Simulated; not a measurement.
# GdAg: parallel and opposed starts

Wanted: the moments of GdAg and the energy of each order that was tried.

Calculated with an electronic-structure code; PBEsol with U = 6 eV on Gd f; plane-wave spin-polarised DFT, collinear, default PAW files, self-consistent single point.

## Step 1: The starting structure

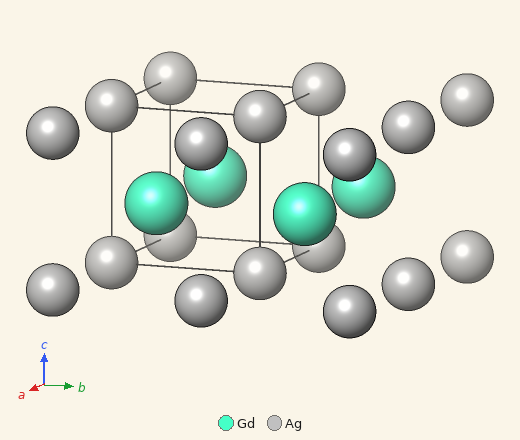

Start, viewed slightly off an axis; gadolinium teal, silver light grey. 2×2×1 cells are drawn. Some periodic images of atoms are drawn too.

## Step 2: Order 1, typed as ferro +

The first start has every moment pointing the same way.

Contents of input.yaml:

```yaml
crystal:
  lattice:
    - [3.653, 0.0, 0.0]
    - [0.0, 3.653, 0.0]
    - [0.0, 0.0, 3.653]
  atoms:
    - { symbol: Gd, position: [0.5, 0.5, 0.5], spin: 7.0 }
    - { symbol: Ag, position: [0.0, 0.0, 0.0] }
magnetization:
  spin_polarized: true
kpoints:
  mp_grid: { grid: [12, 12, 12] }
hamiltonian:
  xc: pbesol
  hubbard:
    sites: [{ species: Gd, l: f, u_eff: 6.0 }]
    projectors: ortho-atomic
scf:
  occupations: { method: fermi_dirac, width: 0.1 }
  lower_state_search: "off"
checkpoint:
  write: ground.run
  compress: false
  write_wavefunctions: false
  write_every: 100000
```

Command:

```sh
$ dft run input.yaml --threads 4 --pin off --max-ram 8192MiB --backend cpu --events-out ev --progress --plain --runs-dir out
```

Numbers of over 12 decimals in the logs are rounded to 6 here.

The program printed:

```text
Engine: dft, aarch64-unknown-linux-gnu
Pseudopotentials: kind: paw
Pseudopotential: Gd, paw, valence charge 18, recommended cutoff 420 eV (normal), Gd.paw
Pseudopotential: Ag, paw, valence charge 19, recommended cutoff 420 eV (normal), Ag.paw
Functional definition: PBEsol
  exchange = pbesol_x
  correlation = pbesol_c
Crystal: 2 atoms, lattice volume = 48.747 Å³
Basis set: ecut = 420 eV, 949 PW (Γ)
Bands: 27, of which v1, the nominal top of the filled ones, is band 19 counted from 1 (18 counted from 0)
Symmetry: 48 space group operations
Space group: Pm-3m (ITA 221), of the structure as read, at distance tolerance 3.7e-5 Å
Magnetic group: BNS 221.92 (UNI 1594), of the structure as read, at distance tolerance 3.7e-5 Å
k-points: 84 of 1728
Non-local potential: Gd, projectors of the file, l = 0: 3, l = 1: 2, l = 2: 2, l = 3: 3
Non-local potential: Ag, projectors of the file, l = 0: 3, l = 1: 2, l = 2: 2, l = 3: 1
PAW form: soft (Blöchl's): semilocal exchange-correlation on the pseudo side does not see the compensation charge
PAW frozen core: Gd, regenerated for the run's functional, and the local potential with it (the file was generated under x = pbe(κ = 0.804, μ = 0.219515), c = pbe(β = 0.066725))
PAW frozen core: Ag, regenerated for the run's functional, and the local potential with it (the file was generated under x = pbe(κ = 0.804, μ = 0.219515), c = pbe(β = 0.066725))
PAW one-centre angular grid: Gd, 590 points (default); XC on 64 Gauss nodes
PAW one-centre angular grid: Ag, 590 points (default); XC on 64 Gauss nodes
Initial density: superposition of atomic densities (chi_scale 0.1, normalization cell)
Starting moments: Σ|m| = 7 μB on 1 of 2 sites
Initial wavefunctions: pseudopotential atomic-orbital guess
Functional: x = pbesol(κ = 0.804, μ = 0.123457), c = pbesol(β = 0.046)
SCF iter   1: F=—  HF=-16748.918302 eV  |F-HF|=—  |Δ(HF+E_count)|=         —  Δρ=2.50e-1 (↑2.01e-1 ↓2.50e-1)  dr2=4.37e0  dr2_m=2.20e1  M=8.004 μB ∫|m|=8.054 μB  β_m=1.00  ethr=3.10e-3  ⟨swp⟩=4.9  Hψ=15725  notcnv=0
preconditioner: auto → Kerker (q_TF=auto, 2.606 Å⁻¹)  [metal: Δε(μ)=0.015 eV  Ē_g=11.137 eV  σ=0.100 eV  W_gap=0.04  n_scr=18 (ndim 8)  ℏωp=27.6 eV  f_vac=0.000  D(μ)=2.11/eV (n_scr^D=18)]
spin=Collinear: Kerker preconditioning applied to the charge; magnetization (m = ρ↑ − ρ↓) channel mixes plain (no charge-response kernel on spin).
SCF iter   2: F=—  HF=-16744.624606 eV  |F-HF|=—  |Δ(HF+E_count)|=    4.29e0  Δρ=3.68e-2 (↑1.80e-2 ↓3.68e-2)  dr2=1.13e0  dr2_m=1.27e-1  M=7.731 μB ∫|m|=7.762 μB  β_m=0.30  ethr=3.10e-3  ⟨swp⟩=2.4  Hψ=9923  notcnv=0  defer=145
SCF iter   3: F=—  HF=-16747.731448 eV  |F-HF|=—  |Δ(HF+E_count)|=    3.11e0  Δρ=1.92e-2 (↑1.20e-2 ↓1.92e-2)  dr2=1.51e-1  dr2_m=7.62e-2  M=7.678 μB ∫|m|=7.698 μB  β_m=0.30  ethr=3.06e-3  ⟨swp⟩=2.1  Hψ=8636  notcnv=0  defer=113
SCF iter   4: F=—  HF=-16749.271239 eV  |F-HF|=—  |Δ(HF+E_count)|=    1.54e0  Δρ=1.06e-2 (↑1.03e-2 ↓1.06e-2)  dr2=3.39e-2  dr2_m=4.36e-2  M=7.647 μB ∫|m|=7.664 μB  β_m=0.30  ethr=4.07e-4  ⟨swp⟩=2.5  Hψ=10438  notcnv=0
SCF iter   5: F=—  HF=-16749.985851 eV  |F-HF|=—  |Δ(HF+E_count)|=   7.15e-1  Δρ=9.04e-3 (↑9.04e-3 ↓6.13e-3)  dr2=8.67e-3  dr2_m=2.44e-2  M=7.626 μB ∫|m|=7.640 μB  β_m=0.30  ethr=9.16e-5  ⟨swp⟩=2.5  Hψ=8259  notcnv=0
SCF iter   6: F=—  HF=-16750.327104 eV  |F-HF|=—  |Δ(HF+E_count)|=   3.41e-1  Δρ=6.25e-3 (↑6.25e-3 ↓4.44e-3)  dr2=3.01e-3  dr2_m=1.22e-2  M=7.605 μB ∫|m|=7.619 μB  β_m=0.30  ethr=2.34e-5  ⟨swp⟩=2.0  Hψ=8238  notcnv=0
Mixer restart at iter 6: flushing history
spin-set hold released at iteration 6 (site moments contracting): the magnetisation degrees of freedom join the quasi-Newton model from the next iteration; the mixer history was flushed
SCF iter   7: F=—  HF=-16750.494438 eV  |F-HF|=—  |Δ(HF+E_count)|=   1.67e-1  Δρ=4.22e-3 (↑4.22e-3 ↓2.86e-3)  dr2=1.81e-3  dr2_m=5.27e-3  M=7.583 μB ∫|m|=7.596 μB  β_m=0.64  ethr=8.15e-6  ⟨swp⟩=2.0  Hψ=7815  notcnv=0
SCF iter   8: F=—  HF=-16750.660601 eV  |F-HF|=—  |Δ(HF+E_count)|=   1.66e-1  Δρ=8.40e-4 (↑8.40e-4 ↓7.65e-4)  dr2=5.15e-4  dr2_m=2.13e-4  M=7.518 μB ∫|m|=7.529 μB  β_m=0.82  ethr=4.89e-6  ⟨swp⟩=2.5  Hψ=8399  notcnv=0
SCF iter   9: F=—  HF=-16750.660854 eV  |F-HF|=—  |Δ(HF+E_count)|=   2.53e-4  Δρ=3.92e-4 (↑3.92e-4 ↓2.90e-4)  dr2=2.17e-4  dr2_m=2.80e-5  M=7.506 μB ∫|m|=7.516 μB  β_m=0.91  ethr=1.39e-6  ⟨swp⟩=2.3  Hψ=5991  notcnv=0
SCF iter  10: F=—  HF=-16750.660884 eV  |F-HF|=—  |Δ(HF+E_count)|=   3.07e-5  Δρ=1.82e-4 (↑1.68e-4 ↓1.82e-4)  dr2=4.88e-5  dr2_m=9.64e-7  M=7.498 μB ∫|m|=7.507 μB  β_m=0.86  ethr=5.86e-7  ⟨swp⟩=2.4  Hψ=6675  notcnv=0
SCF iter  11: F=—  HF=-16750.660873 eV  |F-HF|=—  |Δ(HF+E_count)|=   1.17e-5  Δρ=5.47e-5 (↑5.47e-5 ↓4.88e-5)  dr2=6.30e-6  dr2_m=2.41e-7  M=7.496 μB ∫|m|=7.505 μB  β_m=0.93  ethr=1.32e-7  ⟨swp⟩=2.0  Hψ=7511  notcnv=0
SCF iter  12: F=—  HF=-16750.660872 eV  |F-HF|=—  |Δ(HF+E_count)|=   6.42e-7  Δρ=1.66e-5 (↑1.66e-5 ↓1.12e-5)  dr2=2.31e-7  dr2_m=3.32e-8  M=7.496 μB ∫|m|=7.505 μB  β_m=0.91  ethr=1.70e-8  ⟨swp⟩=2.0  Hψ=6964  notcnv=0
SCF iter  13: F=—  HF=-16750.660872 eV  |F-HF|=—  |Δ(HF+E_count)|=   1.29e-8  Δρ=7.14e-6 (↑7.14e-6 ↓4.84e-6)  dr2=1.84e-8  dr2_m=9.82e-9  M=7.496 μB ∫|m|=7.505 μB  β_m=0.80  ethr=2.70e-10  ⟨swp⟩=3.0  Hψ=10550  notcnv=0
SCF iter  14: F=-16750.660872 eV  HF=-16750.660872 eV  |F-HF|=4.95e-9  |Δ(HF+E_count)|=   2.44e-9  Δρ=3.06e-6 (↑3.06e-6 ↓2.41e-6)  dr2=2.90e-9  dr2_m=2.15e-9  M=7.496 μB ∫|m|=7.505 μB  ethr=4.98e-11  ⟨swp⟩=3.0  Hψ=9294  notcnv=0
SCF 1 converged in 14 iterations: F = -16750.660872 eV  dr2 = 2.90e-9
  greatest PAW one-centre occupation: 1.001 electrons in one spin orbital (limit 2), on the Ag atom at site 1 (counted from 0), in its partial waves of l = 0
SCF converged after 14 iterations
Magnetization: 7.4962 μB (22.2481 up, 14.7519 down)
Absolute magnetization: 7.5096 μB (∫|ρ↑−ρ↓|, with the PAW one-centre terms)
Spin contamination: 0.0106 ħ² per cell (⟨S²⟩ above its minimum at these occupations)
Per-site moments (μB) at R_I (Å): [(7.219002, 1.304981), (0.029161, 1.304981)]
Free energy (F): -16750.660872 eV
Harris-Foulkes:  -16750.660872 eV  (|F-HF|=4.95e-9)
Internal energy: -16750.597559 eV  (E = F + TS)
E sigma→0 (E₀):  -16750.629215 eV
Entropy (-TS):   -0.063313 eV (-31.657 meV/atom)
Fermi energy:    14.498279 eV
--- Per-component energies (eV) ---
  E_band       = -318.352826
  E_kinetic    = 931.804457
  E_local      = -4494.668867  (includes V_loc(G=0)·N_el)
  E_nonlocal   = 368.552121
  E_hartree    = 1949.085609
  E_xc         = -416.341362
  E_vxc        = -488.030062  (∫ρ·V_xc dr)
  E_hubbard    = 0.066427  (on-site DFT+U / exact-exchange correction)
  E_vhub       = -20.894086  (the Hubbard potential's part of the band-sum identity)
  E_paw        = -10178.368205  (= ΣΔE_a)
  E_vpaw       = -513.287343  (= ΣTr[D̂ρ^β])
  E_aug_tail   = 0.000283  (compensation charges beyond the density's cutoff)
  E_ewald      = -4911.711932
  E_core_change = 0.983910  (= ΣΔE_core)
  E_smearing   = -0.063313  (= −TS)
  E_closure    = -0.000000  (closes the sum)
  Σ components = -16750.660872   (vs F -16750.660872, Δ=0.00e0)
Occupation matrices written to <dir>
```

It took 5.4 s on 4 threads of Arm Neoverse V1, shared host; peak memory 0.48 GiB; 19 s of CPU time.

The column dr2 measures how far the density is from self-consistency, as an energy; F and HF (Harris–Foulkes) agree once it is small.

Site moment by atom:

```tsv
atom	site moment (μB)
Gd1	7.22
Ag2	0.03
```

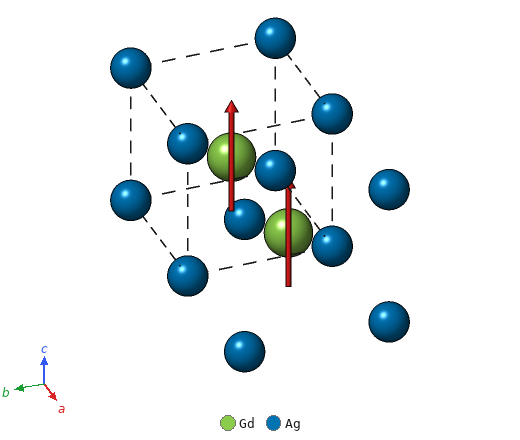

Site moment as arrows, the longest 7.22 μB. Up and down stand for the sign. Arrows give size and sign along the axis of quantisation, drawn up and down the page. 2×1×1 cells are drawn. Some periodic images of atoms are drawn too.

The run ends ferromagnetic, with moments up to 7.22 μB.

## Step 3: Start 2: antiferro q=(1/2,1/2,1/2) +−

Wavevectors q are in fractions of the reciprocal vectors of the first cell as typed.

Opposed moments come next; the k mesh has the same density, so that energies compare.

The cell is doubled to 4 atoms to hold this order.

input.yaml, the sections that differ from step 2:

```yaml
crystal:
  lattice:
    - [7.306, 0.0, 0.0]
    - [3.653, 3.653, 0.0]
    - [3.653, 0.0, 3.653]
  atoms:
    - { symbol: Gd, position: [0.75, 0.5, 0.5], spin: 7.0 }
    - { symbol: Gd, position: [0.25, 0.5, 0.5], spin: -7.0 }
    - { symbol: Ag, position: [0.0, 0.0, 0.0] }
    - { symbol: Ag, position: [0.5, 0.0, 0.0] }
kpoints:
  mp_grid: { grid: [6, 12, 12] }
output:
  write_density: true
  write_potential: true
  elf: true
  volumetric_format: npy
# magnetization, hamiltonian, scf, checkpoint: as in step 2
```

The program printed:

```text
[...]
Crystal: 4 atoms, lattice volume = 97.494 Å³
Basis set: ecut = 420 eV, 1917 PW (Γ)
Bands: 53, of which v1, the nominal top of the filled ones, is band 37 counted from 1 (36 counted from 0)
[... 1 set-up line as in the run before ...]
[...]
k-points: 44 of 864
[...]
Starting moments: Σ|m| = 14 μB on 2 of 4 sites
Starting magnetic order: antiferromagnet; a translation exchanges its spin sublattices: spin-degenerate at every k-point
[...]
SCF iter   1: F=—  HF=-33497.893025 eV  |F-HF|=—  |Δ(HF+E_count)|=         —  Δρ=2.27e-1 (↑2.27e-1 ↓2.27e-1)  dr2=8.87e0  dr2_m=4.40e1  M=0.000 μB ∫|m|=14.997 μB  β_m=1.00  ethr=3.10e-3  ⟨swp⟩=5.7  Hψ=7368  notcnv=0  defer=12
[...]
SCF iter  13: F=-33501.271689 eV  HF=-33501.271689 eV  |F-HF|=1.52e-9  |Δ(HF+E_count)|=   3.52e-8  Δρ=1.01e-6 (↑1.01e-6 ↓1.01e-6)  dr2=4.59e-9  dr2_m=3.89e-11  M=0.000 μB ∫|m|=14.519 μB  ethr=8.26e-11  ⟨swp⟩=3.1  Hψ=5135  notcnv=0
the search or the solves at the SCF's close seem to have found levels that the self-consistency loop had missed (the run counts 2). By its estimate they hold under 1e-12 electrons; where the run keeps them, the occupations were computed again with them
SCF 1 converged in 13 iterations: F = -33501.271689 eV  dr2 = 4.59e-9
[...]
SCF converged after 13 iterations
Magnetization: 0.0000 μB (37.0000 up, 37.0000 down)
Absolute magnetization: 14.5190 μB (∫|ρ↑−ρ↓|, with the PAW one-centre terms)
[...]
Per-site moments (μB) at R_I (Å): [(7.131438, 1.304981), (-7.131438, 1.304981), (1.8583400982622885e-16, 1.304981), (-1.8583400982622942e-16, 1.304981)]
Free energy (F): -33501.271689 eV
[...]
Internal energy: -33501.168222 eV  (E = F + TS)
E sigma→0 (E₀):  -33501.219955 eV
Entropy (-TS):   -0.103467 eV (-25.867 meV/atom)
Fermi energy:    14.568075 eV
[...]
--- Band table (eV; the first three rows and the last of 88) ---
  k-point 0 ↑: bands = [... 33 lower, 10.3611, 12.9912, 12.9912, 12.9912, 14.9777, 14.9777, 16.1844, 17.1385, ... 12 higher]
  k-point 1 ↑: bands = [... 33 lower, 10.3599, 12.8680, 13.0993, 13.0993, 14.9538, 14.9971, 16.4349, 17.1161, ... 12 higher]
  k-point 2 ↑: bands = [... 33 lower, 10.3569, 12.6278, 13.4101, 13.4101, 14.8868, 14.9745, 16.8718, 17.0215, ... 12 higher]
  k-point 43 ↓: bands = [... 33 lower, 10.8256, 10.8733, 14.8224, 14.8224, 15.2022, 15.2022, 15.8612, 16.2810, ... 12 higher]
Occupation matrices written to <dir>
```

Run time: 7 s. Hardware: 4 threads; peak memory 0.71 GiB; 26 s of CPU time.

Site moment by atom:

```tsv
atom	site moment (μB)
Gd1	7.13
Gd2	-7.13
Ag3	0.00
Ag4	0.00
```

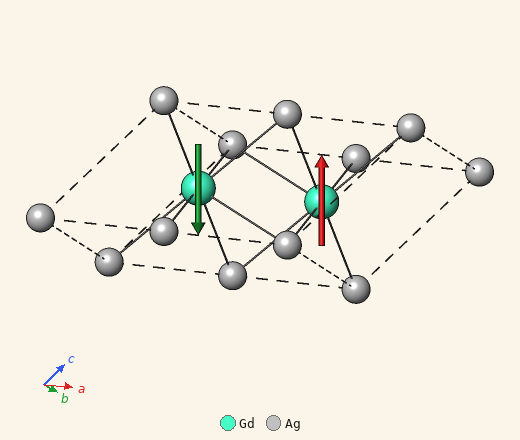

Site moment as arrows, the longest 7.13 μB. Up and down stand for the sign. Arrows give size and sign along the axis of quantisation, drawn up and down the page. The two directions have two colours. Bonds to atoms that aren't drawn are left out. Some periodic images of atoms are drawn too.

The run ends antiferromagnetic, with moments up to 7.13 μB, 12.5 meV an atom above the first run in free energy.

## Step 4: Order 3, typed as antiferro q=(0,1/2,1/2) +−

A self-consistent run from these starting moments shows which magnetic state they lead to.

This order needs a doubled cell of 4 atoms.

This run holds the same structure in another cell (a 7.306 → 3.653 Å, b 5.166 → 7.306 Å, α 60.0 → 45.0°, β 45.0 → 90.0°, γ 45.0 → 90.0°).

input.yaml, the sections that differ from step 3:

```yaml
crystal:
  lattice:
    - [3.653, 0.0, 0.0]
    - [0.0, 7.306, 0.0]
    - [0.0, 3.653, 3.653]
  atoms:
    - { symbol: Gd, position: [0.5, 0.0, 0.5], spin: 7.0 }
    - { symbol: Gd, position: [0.5, 0.5, 0.5], spin: -7.0 }
    - { symbol: Ag, position: [0.0, 0.0, 0.0] }
    - { symbol: Ag, position: [0.0, 0.5, 0.0] }
kpoints:
  mp_grid: { grid: [12, 6, 12] }
# magnetization, hamiltonian, scf, checkpoint: as in step 3
# output: removed
```

The program printed:

```text
[...]
Crystal: 4 atoms, lattice volume = 97.494 Å³
Basis set: ecut = 420 eV, 1901 PW (Γ)
Bands: 53, of which v1, the nominal top of the filled ones, is band 37 counted from 1 (36 counted from 0)
Symmetry: 16 space group operations
[...]
k-points: 112 of 864
[...]
Starting moments: Σ|m| = 14 μB on 2 of 4 sites
[...]
Per-site moments (μB) at R_I (Å): [(7.215588, 1.304981), (-7.215588, 1.304981), (8.336482358911369e-16, 1.304981), (-8.336482358911369e-16, 1.304981)]
Free energy (F): -33501.331322 eV
[...]
Internal energy: -33501.232200 eV  (E = F + TS)
E sigma→0 (E₀):  -33501.281761 eV
Entropy (-TS):   -0.099121 eV (-24.780 meV/atom)
Fermi energy:    14.537544 eV
[...]
Occupation matrices written to <dir>
[key lines of the parts left out:]
SCF converged after 18 iterations
Magnetization: 0.0000 μB (37.0000 up, 37.0000 down)
```

Wall time 21 s (4 threads); peak memory 1.1 GiB; 83 s of CPU time.

Site moment by atom:

```tsv
atom	site moment (μB)
Gd1	7.22
Gd2	-7.22
Ag3	0.00
Ag4	0.00
```

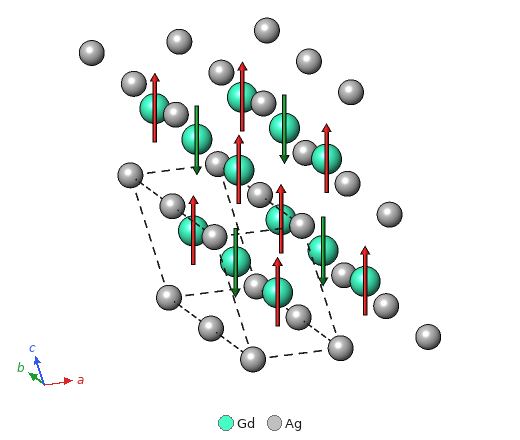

Site moment as arrows, the longest 7.22 μB. Up and down stand for the sign. Arrows give size and sign along the axis of quantisation, drawn up and down the page. The two directions have two colours. 2×1×2 cells are drawn. Some periodic images of atoms are drawn too.

The run ends antiferromagnetic, with moments up to 7.22 μB, 2.39 meV an atom below the first run in free energy.

## Step 5: Order 4, typed as antiferro q=(0,0,1/2) +−

A self-consistent run from these starting moments shows which magnetic state they lead to.

This order needs a doubled cell of 4 atoms.

This run holds the same structure in another cell (b 7.306 → 3.653 Å, c 5.166 → 7.306 Å, α 45.0 → 90.0°).

input.yaml, the sections that differ from step 4:

```yaml
crystal:
  lattice:
    - [3.653, 0.0, 0.0]
    - [0.0, 3.653, 0.0]
    - [0.0, 0.0, 7.306]
  atoms:
    - { symbol: Gd, position: [0.5, 0.5, 0.25], spin: 7.0 }
    - { symbol: Gd, position: [0.5, 0.5, 0.75], spin: -7.0 }
    - { symbol: Ag, position: [0.0, 0.0, 0.0] }
    - { symbol: Ag, position: [0.0, 0.0, 0.5] }
kpoints:
  mp_grid: { grid: [12, 12, 6] }
# magnetization, hamiltonian, scf, checkpoint: as in step 4
```

The program printed:

```text
[...]
Crystal: 4 atoms, lattice volume = 97.494 Å³
Basis set: ecut = 420 eV, 1921 PW (Γ)
Bands: 53, of which v1, the nominal top of the filled ones, is band 37 counted from 1 (36 counted from 0)
[... 1 set-up line as in the run before ...]
[...]
k-points: 112 of 864
[...]
Starting moments: Σ|m| = 14 μB on 2 of 4 sites
[...]
Per-site moments (μB) at R_I (Å): [(7.192975, 1.304981), (-7.192975, 1.304981), (8.837770144726571e-16, 1.304981), (-8.757081483382177e-16, 1.304981)]
Free energy (F): -33501.307117 eV
[...]
Internal energy: -33501.198565 eV  (E = F + TS)
E sigma→0 (E₀):  -33501.252841 eV
Entropy (-TS):   -0.108552 eV (-27.138 meV/atom)
Fermi energy:    14.520345 eV
[...]
Occupation matrices written to <dir>
[key lines of the parts left out:]
SCF converged after 13 iterations
Magnetization: 0.0000 μB (37.0000 up, 37.0000 down)
```

Elapsed: 15 s, on 4 threads; peak memory 1.1 GiB.

The run ends antiferromagnetic, with moments up to 7.19 μB, 3.66 meV an atom above the first run in free energy.

## Step 6: Energies of the orders

Lowest of the starts tried; no proof of the ground state. Ranking, by row:

```tsv
typed order	final state	order kept	energy over the lowest (meV an atom)	energy (meV a magnetic atom)	largest moment (μB)	net moment (μB a cell)	atoms
antiferro q=(0,1/2,1/2) +-	antiferromagnetic	yes	0	0	7.216	0	4
ferro +	ferromagnetic	yes	2.394	4.789	7.219	7.496	2
antiferro q=(0,0,1/2) +-	antiferromagnetic	yes	6.051	12.1	7.193	0	4
antiferro q=(1/2,1/2,1/2) +-	antiferromagnetic	yes	14.91	29.82	7.131	0	4
```

## Step 7: Do the couplings give these energies?

Couplings from a run on the lowest state (constrained moments), the nearest shells, then any above a tenth of the largest J:

```tsv
pair	distance (Å)	mean J (meV)	range within the shell (meV)
Gd–Gd	3.65	0.508	0.43
Gd–Gd	5.17	-0.340	0.33
Gd–Gd	6.33	1.08	0
Gd–Gd	7.31	0.473	0.064
Gd–Gd	8.17	-0.0187	0.061
Gd–Gd	8.95	-0.173	0.033
Gd–Gd	10.33	0.0442	0
```

With E = −Σ J e·e over ordered pairs, summed pair by pair out to 10.96 Å, the orders cost (meV a magnetic atom):

```tsv
typed order	self-consistent	from the couplings
antiferro q=(0,1/2,1/2) +-	0.0	0.0
ferro +	4.8	4.3
antiferro q=(0,0,1/2) +-	12.1	11.9
antiferro q=(1/2,1/2,1/2) +-	29.8	25.8
```

## Step 8: Outcome

```yaml
lowest_state_found: antiferromagnetic (typed antiferro q=(0,1/2,1/2) +−)
largest_site_moment_in_that_state: 7.22 μB
net_moment_a_cell_in_that_state: 0 μB
next_state: ferromagnetic, 4.79 meV a magnetic atom higher
```

**Reading.** Of the runs that finished, the antiferromagnetic state from the start «antiferro q=(0,1/2,1/2) +−» lies lowest, with moments up to 7.22 μB, 4.8 meV a magnetic atom below the next, a ferromagnetic state. The moments on Gd change by no more than 2 % between the orders, so they keep their size. A coupling run on the lowest state with moments reads a negative rotation (-13 meV a cell at q = (-0.50, 0.00, -0.50) of its cell, a point of a coarse mesh), so another order, collinear or not, may lie lower; for orders in the ranking the self-consistent energies outweigh this reading. The couplings rank the orders as the self-consistent runs do; the largest miss is 4.00 meV, on an order at 29.8 meV. These are free energies at a smearing of 0.1 eV; extrapolated to zero width the step to the next state is 11.7 meV a magnetic atom.

Caveats: Only free energies at a smearing of 0.1 eV are compared; with states at the Fermi level the differences shift at zero width. Only 4 distinct end states were reached, which is no proof of the ground state: further patterns and wavevectors are not in the ranking. The cell is a database entry; whether it is the phase that this substance takes at low temperature was not checked, so the results belong to this structure alone. The program's own search for lower states was off in the run that this rests on. The 4f shell is half filled, so it carries no orbital moment to first order.

[Logs and program files are shortened in this print: banners, set-up blocks, solver, clock and traceback lines can be left out without a mark of their own.]

[Logs are printed without paths, hosts, clocks, repeated set-up lines and the standing remarks that a program may print on its own settings, such as how far it seeks lower states.]

[Hosts, paths, dates, database ids (printed as entryN), source tags and the programs' standing remarks are cut or masked in the printed files.]

[Where a cell is said to come from a database of computed structures, the database is the Materials Project.]
